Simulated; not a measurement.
# In₀.₄₄₄Ga₀.₅₅₆N: bonds in an alloy

A wurtzite-type alloy, In₀.₄₄₄Ga₀.₅₅₆N, in a cell of 72 atoms. Computed with PBE (a plane-wave cutoff of 420 eV and 2 × 2 × 2 k-points). The mixed sites were filled with the most evenly mixed of several hundred random fillings, and cell and atoms were relaxed.

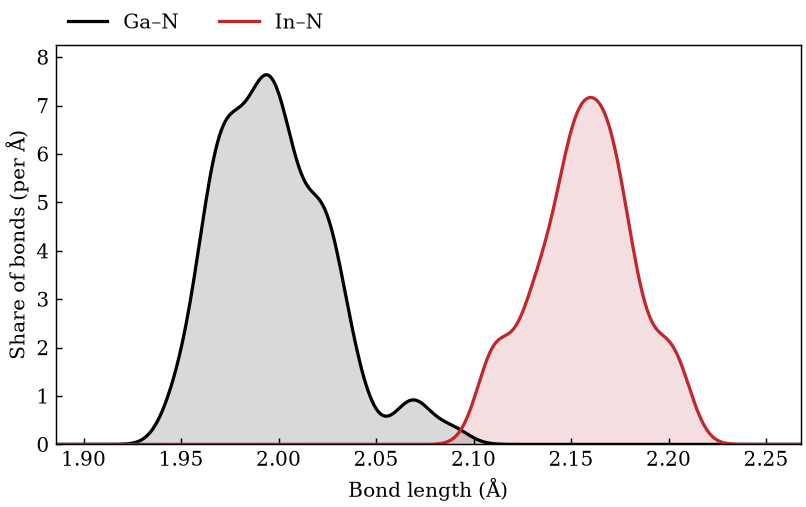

Ga–N bonds average 1.998 Å and In–N bonds 2.157 Å. That is a difference of 0.16 Å between atoms that share one kind of site, so the atoms round them have to move. The mean over all bonds is 2.069 Å, though only 2 % of them come within 0.01 Å of it. The curves are smoothed by 0.009 Å.

The run (cell relaxation, PBE, In4Ga5N9, 72 atoms, k-mesh 2×2×2, cutoff 420 eV) took 5.1 min on 8 threads of Arm Neoverse V2, shared host.
